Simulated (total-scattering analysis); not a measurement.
# Fcc Ni on heating

500 atoms of fcc Ni were heated step by step at zero pressure. The method: classical molecular dynamics, EAM universal-3 functions (Foiles, Baskes and Daw, Phys. Rev. B 33, 7983 (1986)). Each point is an average over 5.2 ps; the energy holds the mean potential energy and 3/2 kT of motion.

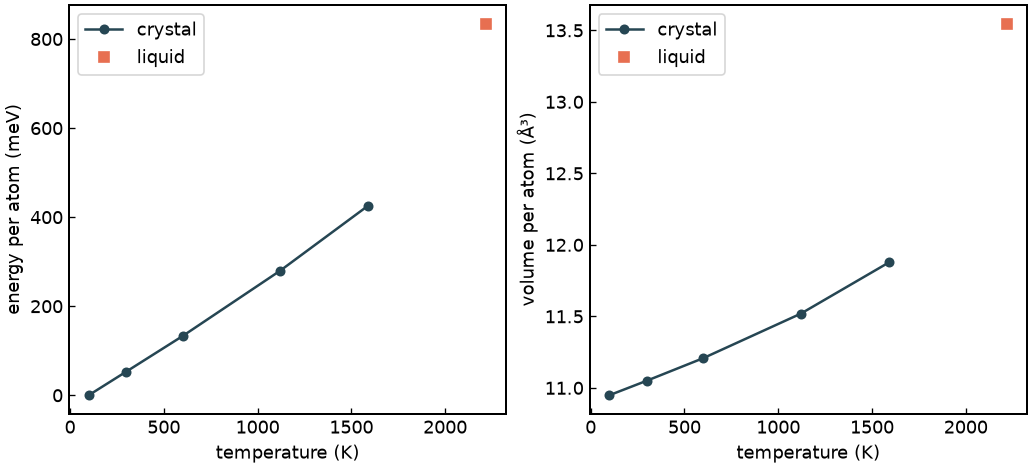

In the crystal the energy rises in a nearly straight line. Up to 600 K its slope is 3.08 k per atom (k is Boltzmann's constant). Classical mechanics gives 3 k for atoms on harmonic springs, half in motion and half in the springs: the rule of Dulong and Petit. Quantum effects, which this run leaves out, would lower it at low temperature. The volume per atom grows with it. A straight line up to 600 K means a linear expansion coefficient of 16 × 10⁻⁶ per K (a third of the relative slope of the volume). That is this potential's value, not a measured one. The crystal still holds at 1590 K, and the run at 2220 K is liquid. A periodic crystal has no surface where melting could begin and overheats, so these runs only say that the potential's melting point lies below 2220 K. Against the crystal's line, carried on to 2220 K, the liquid lies about 212 meV per atom higher and takes 10 % more room.

```
T (K)    state  energy from the first point (meV/atom)  volume (Å³/atom)
  100  crystal                                     0.0            10.948
  300  crystal                                    53.0            11.050
  600  crystal                                   132.7            11.207
 1120  crystal                                   279.4            11.518
 1590  crystal                                   425.8            11.876
 2220   liquid                                   834.4            13.546
```

Unless a measurement is named, the values are calculated.

The run (LAMMPS, dynamics of 29001 steps in all, Ni, 500 atoms) took 17 s on 1 thread of Arm Neoverse V1, shared host.
